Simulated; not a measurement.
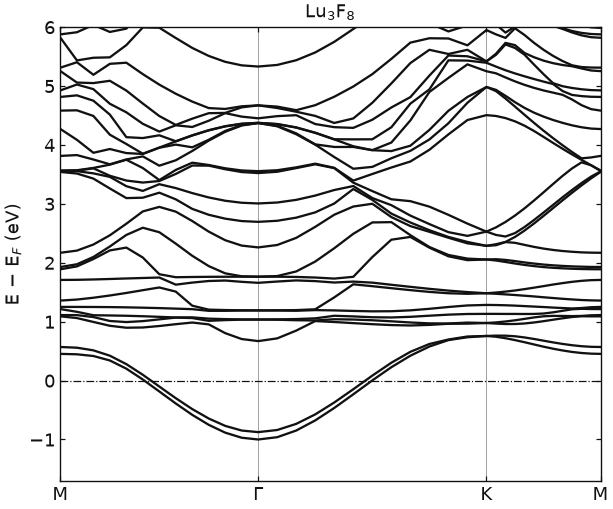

Band structure. Energies are counted from the Fermi level.

Input of the run:

```
crystal:
  lattice:
    - [3.9259899027, 0.0, 0.0]
    - [-1.9629949513, 3.4000069907, 0.0]
    - [0.0, 0.0, 24.5236338353]
  atoms:
    - { symbol: F, position: [0.6666666667, 0.3333333333, 0.3031685494] }
    - { symbol: Lu, position: [0.0, 0.0, 0.32456986] }
    - { symbol: F, position: [0.3333333333, 0.6666666667, 0.3440984198] }
    - { symbol: F, position: [0.0, 0.0, 0.4116928429] }
    - { symbol: F, position: [0.6666666667, 0.3333333333, 0.4816851361] }
    - { symbol: Lu, position: [0.0, 0.0, 0.4999999979] }
    - { symbol: F, position: [0.3333333333, 0.6666666667, 0.5183148931] }
    - { symbol: F, position: [0.0, 0.0, 0.5883071555] }
    - { symbol: F, position: [0.6666666667, 0.3333333333, 0.6559015629] }
    - { symbol: Lu, position: [0.0, 0.0, 0.6754301413] }
    - { symbol: F, position: [0.3333333333, 0.6666666667, 0.6968314412] }
basis:
  ecutwfc: 420
kpoints:
  mp_grid: { grid: [9, 9, 1] }
  band_path:
    path:
      - [0.5, 0, 0]
      - [0, 0, 0]
      - [0.3333333333333, 0.3333333333333, 0]
      - [0.5, 0, 0]
    npoints: 12
hamiltonian:
  xc: pbe
scf:
  occupations: { method: gaussian, width: 0.05 }
  n_extra_bands: 43
output:
  forces: true
  eigenvalues: true
  hubbard: { sites: [{ species: Lu, l: f }] }
  populations: true
  fatbands: true
  write_density: true
  write_potential: true
  elf: true
  volumetric_format: npy
efield:
  axis: 3
  dipole_correction: true
  ramp_width: 0.04
```

Launched with:
```bash
dft run input.yaml --threads 2 --pin off --max-ram 5632MiB --backend cpu --events-out ev --progress --plain --runs-dir out
```

### Metal, semiconductor or insulator?

A metal: 2 bands cross the Fermi level along this path.

### Are there flat bands near the Fermi level?

3 bands within 1.5 eV of the Fermi level are narrower than 0.3 eV along the path; they lie between 1.0 and 1.3 eV and signal localised states.

### On which lines of the path do bands cross the Fermi level?

Bands cross the Fermi level on M–Γ and Γ–K, and not on K–M.

The electron count is odd and the run has no spin polarisation, so a magnetic state may lie lower. Spin-orbit coupling is left out, which matters for Lu.

Time and hardware: the PBE single point behind this (11 atoms in its input) took 2.5 min of wall time on 2 threads of Arm Neoverse V1, with a peak memory of 1.2 GiB. The host was shared, and the program was a development build.
